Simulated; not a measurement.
# Single-point calculation of LiCuS₂ (part 1 of 2)

System: LiCuS₂ (Pnnm, 8 atoms in the cell).
Method: DFT, HSE06, plane waves, PAW, no spin polarisation (unnamed code).

The structure derives from a Materials Project entry. The geometry comes from this level: r2SCAN. Figures and captions count atoms from 1; the log counts them from 0 in places.

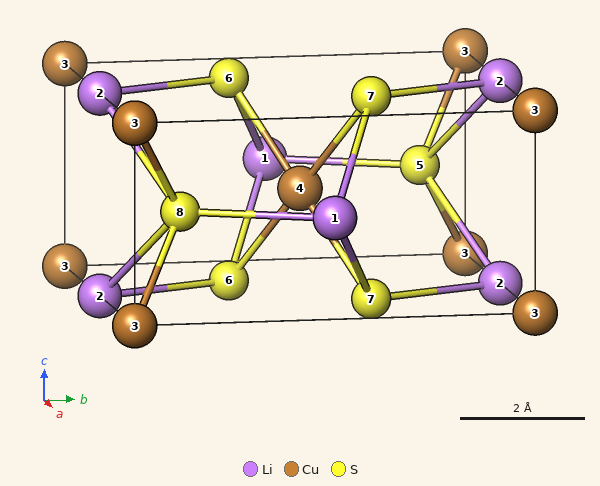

*The structure (ball-and-stick view of the cell of the calculation, seen slightly off an axis; atoms are numbered from 1 in the order of the input). An atom can appear more than once, as a periodic image.*

**Input file**
```yaml
crystal:
  lattice:
    - [5.9937967784, 0.0, 0.0]
    - [0.0, 6.6255827958, 0.0]
    - [0.0, 0.0, 3.3361070161]
  atoms:
    - { symbol: Li, position: [0.0, 0.5, 0.5] }
    - { symbol: Li, position: [0.5, 0.0, 0.0] }
    - { symbol: Cu, position: [0.0, 0.0, 0.0] }
    - { symbol: Cu, position: [0.5, 0.5, 0.5] }
    - { symbol: S, position: [0.1840162393, 0.8542690579, 0.5] }
    - { symbol: S, position: [0.3159837607, 0.3542690579, 0.0] }
    - { symbol: S, position: [0.6840162393, 0.6457309421, 0.0] }
    - { symbol: S, position: [0.8159837607, 0.1457309421, 0.5] }
kpoints:
  mp_grid: { grid: [4, 2, 4] }
  band_path:
    path:
      - [0.0, 0.0, 0.0]
      - [0.5, 0.0, 0.0]
      - [0.5, 0.5, 0.0]
      - [0.0, 0.5, 0.0]
      - [0.0, 0.0, 0.5]
      - [0.5, 0.0, 0.5]
      - [0.5, 0.5, 0.5]
      - [0.0, 0.5, 0.5]
      - [0.0, 0.497396, 0.197917]
      - [0.0, 0.5, 0.15]
    npoints: 1
hamiltonian:
  xc: hse06
scf:
  occupations: { method: fixed }
  n_extra_bands: 6
output:
  forces: true
  stress: true
  eigenvalues: true
  write_density: true
  write_potential: true
  elf: true
  volumetric_format: npy
```

Command:
```bash
dft run input.yaml --threads 4 --pin off --max-ram 5529MiB --backend cpu --events-out ev --progress --plain --runs-dir out
```

**Log**
```
Warning: output.stress: scf.convergence.dr2_threshold = 1e-7 eV (the SCF's general default) is looser than the 8e-10 eV advised for a printed stress (1e-10 eV for each atom of the cell: 8). What an SCF threshold leaves in a stress goes as its square root, and in the free energy as the threshold itself, and one threshold admits the most on a small cell: of the crystals measured, under no hybrid functional and no lock of the moments, on runs that ended without the residual-converged pass, on stresses that held no estimate of that error, the worst erred by over 100 MPa in a component at 1e-7 eV an atom and by under 5 at 1e-10. Set scf.convergence.dr2_threshold to 8e-10 eV or tighter. The threshold is an SCF's pass mark: one that does not reach it within its budget of iterations ends unconverged, or closes short of it on a stop that the run arms, and scf.convergence.dr2_threshold's page says what that costs each kind of run
Warning: output.stress: scf.exx.energy_threshold = 1e-6 eV is looser than the 8e-8 eV advised for a stress under a hybrid functional (1e-8 eV for each atom of the cell: 8). Every SCF of the exchange loop can meet its threshold on dr2 while the loop round them stops early: no threshold on dr2 bounds what that leaves in the stress. Set scf.exx.energy_threshold to 8e-8 eV or tighter. The threshold is the loop's pass mark: a loop that does not reach it within its budget of cycles ends unconverged, and scf.exx.energy_threshold's page has the law
scf.n_extra_bands = 6 over 34 filled bands (N_el = 68.0): the run solves 40 bands
Engine: dft, x86_64-unknown-linux-gnu
Pseudopotentials: kind: paw
Pseudopotential: Li, paw, valence charge 3, recommended cutoff 420 eV (normal), Li.paw
Pseudopotential: Cu, paw, valence charge 19, recommended cutoff 420 eV (normal), Cu.paw
Pseudopotential: S, paw, valence charge 6, recommended cutoff 420 eV (normal), S.paw
Functional definition: HSE06
  parameter a = 0.25
  parameter omega = 0.11/bohr
  exchange = pbe_x - a*pbe_x_sr(omega) + a*exact_x_sr(omega)
  correlation = pbe_c
davidson cushion auto → on  (no smearing: the cushion is to keep the highest requested band from converging to the state above it; pin scf.eigensolver.cushion to override)
Crystal: 8 atoms, lattice volume = 132.485 Å³
Basis set: ecut = 420 eV, 2577 PW (Γ), exchange–correlation on 90×90×48 points (8 copies of the dense FFT grid, shifted against one another)
Bands: 40, of which v1, the nominal top of the filled ones, is band 34 counted from 1 (33 counted from 0)
Symmetry: 8 space group operations
Space group: Pnnm (ITA 58), of the structure as read, at distance tolerance 5.1e-5 Å
k-points: 18 of 32
Non-local potential: Li, projectors of the file, l = 0: 3, l = 1: 2, l = 2: 1
Non-local potential: Cu, projectors of the file, l = 0: 3, l = 1: 2, l = 2: 3, l = 3: 1
Non-local potential: S, projectors of the file, l = 0: 2, l = 1: 2, l = 2: 2
PAW form: soft (Blöchl's): semilocal exchange-correlation on the pseudo side does not see the compensation charge
PAW frozen core: Cu, regenerated for the run's functional, and the local potential with it (the file was generated under x = pbe(κ = 0.804, μ = 0.2195149727645171), c = pbe(β = 0.06672455060314922))
PAW frozen core: S, regenerated for the run's functional, and the local potential with it (the file was generated under x = pbe(κ = 0.804, μ = 0.2195149727645171), c = pbe(β = 0.06672455060314922))
PAW one-centre angular grid: Li, 110 points (default); XC on 96 Gauss nodes
PAW one-centre angular grid: Cu, 590 points (default); XC on 64 Gauss nodes
PAW one-centre angular grid: S, 110 points (default); XC on 64 Gauss nodes
Initial density: superposition of atomic densities (neutral atoms: chi_scale 0, normalization atom), corrected by the library's trained network
Initial wavefunctions: pseudopotential atomic-orbital guess
Functional: x = pbe(κ = 0.804, μ = 0.2195149727645171), c = pbe(β = 0.06672455060314922), warm-up for x = pbe(κ = 0.804, μ = 0.2195149727645171) + 0.25 (exact − pbe) at short range (hse, ω = 0.20786987370883472 Å⁻¹), c = pbe(β = 0.06672455060314922); HSE06 as pw.x's `hse` composes it (authors' and Libxc's form: `xc: wpbeh`)
SCF iter   1: F=—  HF=-17272.262120 eV  |F-HF|=—  |Δ(HF+E_count)|=         —  Δρ=2.75e-3  dr2=5.73e-3  ethr=1.77e-3  ⟨swp⟩=9.2  Hψ=3531  notcnv=0
preconditioner: auto → none  [insulator: Δε(μ)=0.673 eV  Ē_g=8.461 eV  n_scr=38 (ndim 8)  ℏωp=22.4 eV  f_vac=0.000]
SCF iter   2: F=—  HF=-17272.268444 eV  |F-HF|=—  |Δ(HF+E_count)|=   6.32e-3  Δρ=4.21e-3  dr2=1.73e-2  ethr=8.42e-6  ⟨swp⟩=5.1  Hψ=2722  notcnv=0
SCF iter   3: F=—  HF=-17272.266878 eV  |F-HF|=—  |Δ(HF+E_count)|=   1.57e-3  Δρ=2.91e-3  dr2=7.74e-3  ethr=8.42e-6  ⟨swp⟩=4.0  Hψ=2268  notcnv=0
SCF iter   4: F=—  HF=-17272.266156 eV  |F-HF|=—  |Δ(HF+E_count)|=   7.22e-4  Δρ=1.60e-3  dr2=2.29e-3  ethr=8.42e-6  ⟨swp⟩=2.0  Hψ=1584  notcnv=0
iter 5 solved again at ethr=1.54e-7 eV; its pass at ethr=3.37e-6 eV (dr2=1.05e-4 eV) is discarded
SCF iter   5: F=—  HF=-17272.265943 eV  |F-HF|=—  |Δ(HF+E_count)|=   2.12e-4  Δρ=2.94e-4  dr2=7.64e-5  ethr=1.54e-7  ⟨swp⟩=3.5  Hψ=3533  notcnv=0
eigensolver tolerance schedule: the retry pair's looser diagonalisation over-reported the residual by 0.37 of it (diagonalisation noise at 0.39 of the residual, at the tolerance the schedule requests for it); recorded, not acted on — ethr = c·dr2/N_el stays at c = 1.0e-1
SCF iter   6: F=-17272.265932 eV  HF=-17272.265932 eV  |F-HF|=4.38e-7  |Δ(HF+E_count)|=   1.11e-5  Δρ=2.98e-5  dr2=4.40e-7  ethr=1.12e-7  ⟨swp⟩=3.0  Hψ=1672  notcnv=0
SCF 1 stopped early in 6 iterations: F = -17272.265932 eV  dr2 = 4.40e-7
  greatest PAW one-centre occupation: 1.000 electrons in one spin orbital (limit 2), on the Cu atom at site 3 (counted from 0), in its partial waves of l = 0
Initial density: handed on by an earlier stage of this run
Initial wavefunctions: those handed on with the density
Functional: x = pbe(κ = 0.804, μ = 0.2195149727645171) + 0.25 (exact − pbe) at short range (hse, ω = 0.20786987370883472 Å⁻¹), c = pbe(β = 0.06672455060314922); HSE06 as pw.x's `hse` composes it (authors' and Libxc's form: `xc: wpbeh`)
Exchange kernel: α = 0.2500, screened, ω = 0.2079 Å⁻¹, Wigner–Seitz truncation, v(0) = 1019.7191 eV·Å³, q-mesh 4×2×4, nearest image of the exchange supercell L = 13.25 Å, pair-density grid 30×32×18, without the augmentation charges, whose exchange is taken in its separable form by FFT convolution over the k-point mesh (sized by the pseudopotential files, 45×45×24 at the most), smooth part of the exact exchange by density-matrix convolution
Frozen-core exchange: fock
SCF iter   1: F=—  HF=-17272.425060 eV  |F-HF|=—  |Δ(HF+E_count)|=         —  Δρ=2.58e-2  dr2=6.65e-1  ethr=6.48e-9  ⟨swp⟩=10.6  Hψ=5816  notcnv=0
preconditioner: auto → none  [insulator: Δε(μ)=0.965 eV  Ē_g=10.361 eV  n_scr=38 (ndim 8)  ℏωp=22.4 eV  f_vac=0.000]
SCF iter   2: F=—  HF=-17272.643199 eV  |F-HF|=—  |Δ(HF+E_count)|=   2.18e-1  Δρ=4.08e-2  dr2=1.67e0  ethr=6.48e-9  ⟨swp⟩=9.5  Hψ=5148  notcnv=0  recentre
SCF iter   3: F=—  HF=-17272.322586 eV  |F-HF|=—  |Δ(HF+E_count)|=   3.21e-1  Δρ=7.09e-3  dr2=4.70e-2  ethr=6.48e-9  ⟨swp⟩=8.7  Hψ=4927  notcnv=0
SCF iter   4: F=—  HF=-17272.351864 eV  |F-HF|=—  |Δ(HF+E_count)|=   2.93e-2  Δρ=1.06e-3  dr2=2.81e-3  ethr=6.48e-9  ⟨swp⟩=8.1  Hψ=4169  notcnv=0  defer=2
SCF iter   5: F=—  HF=-17272.356530 eV  |F-HF|=—  |Δ(HF+E_count)|=   4.67e-3  Δρ=2.57e-3  dr2=7.39e-3  ethr=6.48e-9  ⟨swp⟩=7.1  Hψ=3572  notcnv=0
SCF iter   6: F=—  HF=-17272.355643 eV  |F-HF|=—  |Δ(HF+E_count)|=   8.86e-4  Δρ=1.72e-3  dr2=2.79e-3  ethr=6.48e-9  ⟨swp⟩=6.2  Hψ=3360  notcnv=0  defer=2
SCF iter   7: F=—  HF=-17272.355307 eV  |F-HF|=—  |Δ(HF+E_count)|=   3.37e-4  Δρ=2.48e-4  dr2=1.73e-4  ethr=6.48e-9  ⟨swp⟩=6.3  Hψ=3481  notcnv=0
SCF iter   8: F=-17272.355360 eV  HF=-17272.355366 eV  |F-HF|=5.83e-6  |Δ(HF+E_count)|=   5.93e-5  Δρ=5.30e-5  dr2=1.34e-5  ethr=6.48e-9  ⟨swp⟩=5.1  Hψ=2976  notcnv=0  defer=2
SCF 2 stopped early in 8 iterations: F = -17272.355360 eV  dr2 = 1.34e-5
  Residual-converged pass: ⟨swp⟩=3.1  Hψ=1909  notcnv=0  max |occ|·‖R‖ = 6.7e-6 eV (tolerance 6.7e-6 eV)  dr2=1.34e-5  dr2_onsite=1.13e-6  max |Δocc| = 0.0e0
  greatest PAW one-centre occupation: 1.000 electrons in one spin orbital (limit 2), on the Cu atom at site 2 (counted from 0), in its partial waves of l = 0
hybrid outer 1: dexx = +5.086e-2 eV, tail = 2.04e-4 eV
Exchange kernel: α = 0.2500, screened, ω = 0.2079 Å⁻¹, Wigner–Seitz truncation, v(0) = 1019.7191 eV·Å³, q-mesh 4×2×4, nearest image of the exchange supercell L = 13.25 Å, pair-density grid 30×32×18, without the augmentation charges, whose exchange is taken in its separable form by FFT convolution over the k-point mesh (sized by the pseudopotential files, 45×45×24 at the most), smooth part of the exact exchange by density-matrix convolution
Frozen-core exchange: fock
SCF iter   1: F=—  HF=-17272.354801 eV  |F-HF|=—  |Δ(HF+E_count)|=         —  Δρ=1.74e-4  dr2=2.21e-5  ethr=1.50e-6  ⟨swp⟩=3.1  Hψ=1681  notcnv=0
preconditioner: auto → none  [insulator: Δε(μ)=1.162 eV  Ē_g=10.251 eV  n_scr=38 (ndim 8)  ℏωp=22.4 eV  f_vac=0.000]
SCF iter   2: F=—  HF=-17272.354809 eV  |F-HF|=—  |Δ(HF+E_count)|=   7.34e-6  Δρ=2.15e-4  dr2=4.73e-5  ethr=3.07e-8  ⟨swp⟩=4.0  Hψ=2432  notcnv=0
SCF iter   3: F=—  HF=-17272.354802 eV  |F-HF|=—  |Δ(HF+E_count)|=   6.89e-6  Δρ=1.77e-5  dr2=1.69e-7  ethr=3.07e-8  ⟨swp⟩=3.3  Hψ=1972  notcnv=0
SCF iter   4: F=—  HF=-17272.354801 eV  |F-HF|=—  |Δ(HF+E_count)|=   1.37e-7  Δρ=1.34e-5  dr2=1.36e-7  ethr=2.33e-10  ⟨swp⟩=4.6  Hψ=2164  notcnv=0  defer=3
SCF iter   5: F=—  HF=-17272.354801 eV  |F-HF|=—  |Δ(HF+E_count)|=   1.95e-8  Δρ=3.07e-6  dr2=1.83e-8  ethr=1.93e-10  ⟨swp⟩=3.7  Hψ=1934  notcnv=0  defer=9
SCF iter   6: F=-17272.354801 eV  HF=-17272.354801 eV  |F-HF|=2.17e-9  |Δ(HF+E_count)|=  7.06e-10  Δρ=1.23e-6  dr2=1.27e-9  ethr=2.55e-11  ⟨swp⟩=3.6  Hψ=1930  notcnv=0  defer=6
SCF 3 converged in 6 iterations: F = -17272.354801 eV  dr2 = 1.27e-9
  Residual-converged pass: ⟨swp⟩=3.0  Hψ=1941  notcnv=0  max |occ|·‖R‖ = 8.4e-7 eV (tolerance 8.9e-7 eV)  dr2=1.33e-9  dr2_onsite=1.08e-9  max |Δocc| = 0.0e0
hybrid outer 2: dexx = +2.183e-6 eV, tail = 1.25e-7 eV, Δε = 8.43e-3 eV (about 2.98e-4 eV left of the loop's levels), ΔF = 1.88e-3 eV/Å (tail 8.92e-4)
Exchange kernel: α = 0.2500, screened, ω = 0.2079 Å⁻¹, Wigner–Seitz truncation, v(0) = 1019.7191 eV·Å³, q-mesh 4×2×4, nearest image of the exchange supercell L = 13.25 Å, pair-density grid 30×32×18, without the augmentation charges, whose exchange is taken in its separable form by FFT convolution over the k-point mesh (sized by the pseudopotential files, 45×45×24 at the most), smooth part of the exact exchange by density-matrix convolution
Frozen-core exchange: fock
SCF iter   1: F=—  HF=-17272.354801 eV  |F-HF|=—  |Δ(HF+E_count)|=         —  Δρ=2.02e-6  dr2=4.74e-9  ethr=9.16e-10  ⟨swp⟩=3.7  Hψ=1679  notcnv=0
preconditioner: auto → none  [insulator: Δε(μ)=1.162 eV  Ē_g=10.252 eV  n_scr=38 (ndim 8)  ℏωp=22.4 eV  f_vac=0.000]
SCF iter   2: F=-17272.354801 eV  HF=-17272.354801 eV  |F-HF|=1.91e-9  |Δ(HF+E_count)|=   1.07e-9  Δρ=1.87e-6  dr2=2.20e-9  ethr=5.58e-12  ⟨swp⟩=4.8  Hψ=2323  notcnv=0  defer=6
SCF 4 converged in 2 iterations: F = -17272.354801 eV  dr2 = 2.20e-9
  Residual-converged pass: ⟨swp⟩=2.3  Hψ=1483  notcnv=0  max |occ|·‖R‖ = 1.5e-6 eV (tolerance 1.7e-6 eV)  dr2=2.21e-9  dr2_onsite=9.17e-10  max |Δocc| = 0.0e0
```

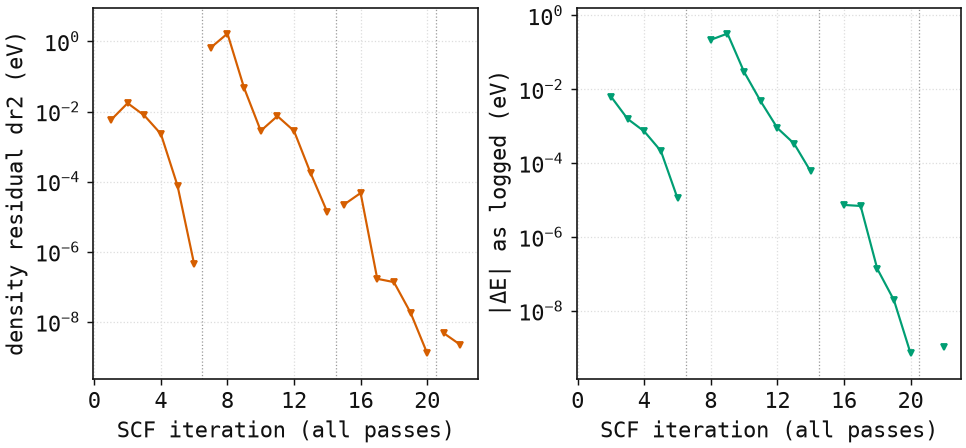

*Convergence of the self-consistent field: density residual dr2 and size of the energy change against the SCF iteration. The run starts with a semilocal functional; after that each stretch between dotted lines is one SCF of the hybrid functional between two exact rebuilds of the exchange operator by the outer loop. Early passes are stopped at a loose threshold.*

The passes take 6, 8, 6 and 2 iterations.

The HSE06 single point behind this (8 atoms in its input) needed 97 s of wall time on 4 threads of Intel Xeon Platinum 8259CL (Skylake/Cascade Lake), with a peak memory of 2.4 GiB. The host was shared with other jobs. The unnamed code was a development build.
